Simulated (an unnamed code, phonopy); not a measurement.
## CdS (Greenockite): free energy at 300 K against volume, fitted and tested on a withheld row

The database entry behind the starting cell differs from later determinations by our own check (about 0.35 % long), so it need not match the best structure at ambient conditions.

System: CdS (Greenockite), 2 Cd and 2 S in the cell, space group P6_3mc. From the study “CdS (Greenockite, P6_3mc): phonons against volume”.

Method: DFT LDA, scalar-relativistic, plane waves, PAW (unnamed code). Settings shared by all rows: cutoff 420 eV. The log warns that the k-mesh is coarse for the response calculation and asks for a check on a denser one.

Results; the value marked ? is withheld:

| volume (Å³/atom) | free energy at 300 K (meV/atom) |
| --- | --- |
| 23.133 | 6.47 |
| 23.491 | 2.36 |
| 23.849 | ? |
| 24.207 | 0.93 |
| 24.564 | 3.29 |
| 25.041 | 9.27 |

Fit the rows given and predict the free energy at 300 K at volume = 23.849 Å³/atom.

**Law.** Energy against volume follows the Birch–Murnaghan form, which is a polynomial in the Eulerian strain: second order (which fixes B′ at 4), a parabola in t = (V/24.207)^(−2/3) − 1. In symbols, E = c0 + c1 t + c2 t², with free energy at 300 K in meV/atom.

**Fit.** Least squares on 5 rows gives c0 = 0.93438, c1 = -140.406 and c2 = 10436.4.

| volume (Å³/atom) | t | computed | fit | computed − fit |
| --- | --- | --- | --- | --- |
| 23.133 | 0.030717 | 6.47 | 6.469 | 0.001 |
| 23.491 | 0.020218 | 2.36 | 2.362 | -0.002 |
| 24.207 | 0 | 0.93 | 0.934 | -0.004 |
| 24.564 | -0.0097126 | 3.29 | 3.283 | 0.007 |
| 25.041 | -0.022329 | 9.27 | 9.273 | -0.003 |

The slope vanishes at t = 0.006727, so the minimum lies at V = 24.207 × (1 + t)^(−3/2) = 23.96 Å³/atom. There B = V d²E/dV² = (4/9)(1 + t)² (d²E/dt²) / V = 62.9 GPa.

**Prediction.** At volume = 23.849 Å³/atom, t = 0.0099825, so the law predicts 0.573 meV/atom. The computed value is 0.56 meV/atom, 0.013 below the prediction. The row lies between fitted rows, so this is an interpolation. The miss is 3.1 times the rms residual of the fit, 0.004.

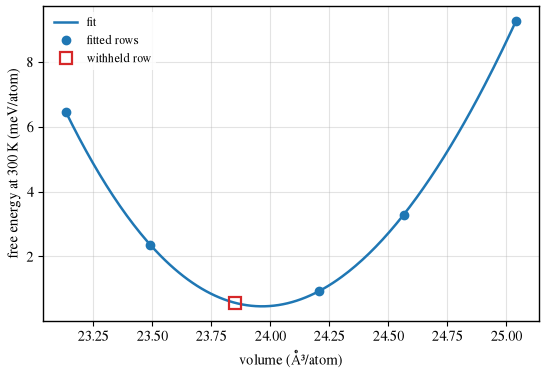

The rows, the fitted law and the withheld row.

Wall times in the study that this comes from, which may hold more runs than are used here (unnamed code, LDA, CdS, 4 atoms, cutoff 420 eV), all on 4 threads of Intel Xeon Platinum 8375C at 2.90GHz (Ice Lake), shared host:

| run | k-mesh | q-mesh | runs | wall time |
| --- | --- | --- | --- | --- |
| SCF | 6×6×4 | – | 1 | 2.3 s |
| cell relaxation | 9×9×4 | – | 7 | 3.9 to 8 s each |
| DFPT phonons | 9×9×4 | 3×3×2 | 6 | 5.6 to 6.4 min each |

[Hosts, paths, dates, database ids (printed as entryN), source tags and the programs' standing remarks are cut or masked in the printed files.]

[A step with changed settings may run another functional than the one named; its input shows which.]
